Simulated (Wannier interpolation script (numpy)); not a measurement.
# The intrinsic spin Hall effect of HfPd

HfPd (space group Pm3̄m, No. 221), with a = 3.306 Å. The run is a PBE calculation with spin–orbit coupling in the unnamed code; Wannier functions (4 × 4 × 4 k-points) carry it to the 76 × 76 × 76 points of the sum, with Fermi occupations at 300 K. In σ^z_xy the upper letter is the direction of the spin, the lower ones those of current and field. The unit, (ħ/e) S/cm, gives half the numbers of ħ/2e. In this cubic crystal one number holds for every such set of perpendicular axes, up to the sign.

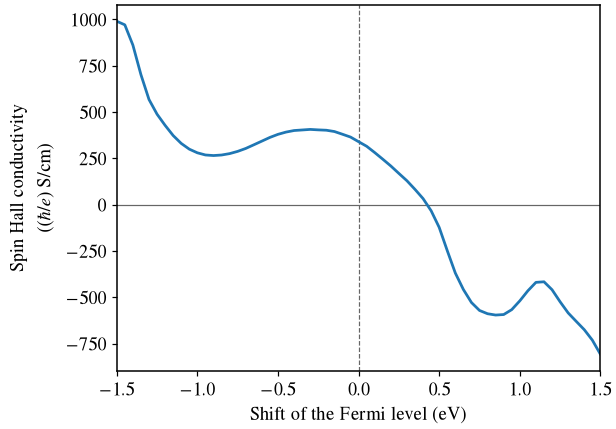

The spin Hall conductivity of the neutral crystal, at zero shift, is 340 (ħ/e) S/cm. Within 0.1 eV to either side it lies between 281 and 380 (ħ/e) S/cm. The curve crosses zero at about +0.40 eV. The curve lies farthest from zero at −1.50 eV, the edge of the range, with 990 (ħ/e) S/cm. Other potentials or Wannier functions can move such values by a tenth or more. The shift moves the filling alone; the bands stay those of the pure crystal. Only the intrinsic part is computed, which comes from the bands of the perfect crystal; scattering at impurities adds to it in experiment. The structure is taken as given: this run doesn't tell whether it is the form that the compound takes at room conditions.

Measured cost: 49 s on 2 threads of Arm Neoverse V2, shared host (Wannier interpolation script, sums over meshes up to 76×76×76, PBE, spin-orbit, HfPd, 2 atoms, k-mesh 4×4×4, cutoff 420 eV). The earlier runs whose files it reads are not counted.
